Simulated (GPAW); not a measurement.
# Energy loss in LiH at growing momentum

LiH (space group Fm3̄m, No. 225), with a = 4.074 Å. GPAW computed the loss function with PBE in the random-phase approximation, with local fields, on 15 × 15 × 15 k-points and with Lorentzian lines of 0.20 eV full width. Each curve belongs to one momentum that the fast electron hands over, and is widened by a Gaussian of 0.8 eV, much as a spectrometer would do.

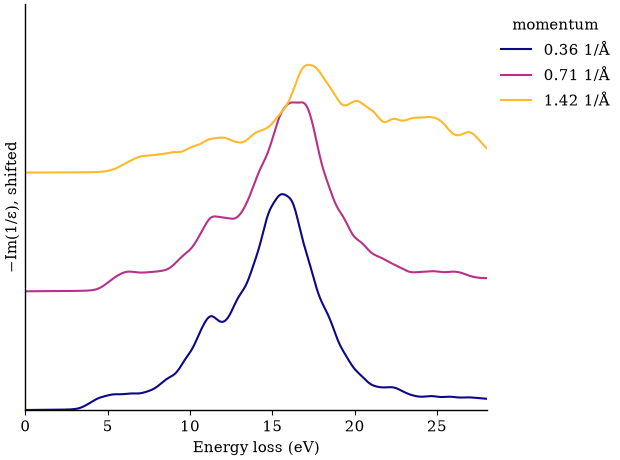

| momentum (1/Å) | highest point (eV) | its height |
| --- | --- | --- |
| 0.36 | 15.6 | 2.11 |
| 0.71 | 16.8 | 1.85 |
| 1.42 | 17.2 | 1.05 |

The highest point moves up with momentum, from 15.6 to 17.2 eV. Such a step can come from weight that passes from one maximum to another, rather than from one excitation that shifts. The momentum points along a body diagonal of the cube.

Small ripples in the curves can come from the mesh. PBE's too small a gap and the missing excitons shift and reshape the losses near the onset.

Wall times in the study that this comes from, which may hold more runs than are used here (GPAW, PBE, LiH, 2 atoms, cutoff 500 eV), all on 1 thread of Arm Neoverse V2, shared host:

| run | k-mesh | local-field cutoff | wall time |
| --- | --- | --- | --- |
| SCF | 9×9×9 | – | 2.4 s |
| states at fixed density | 15×15×15 | – | 10 s |
| loss spectrum | 15×15×15 | 60 eV | 6.8 s |

Each time is that of one step. Some steps read the files of earlier runs, which need not all be listed here.
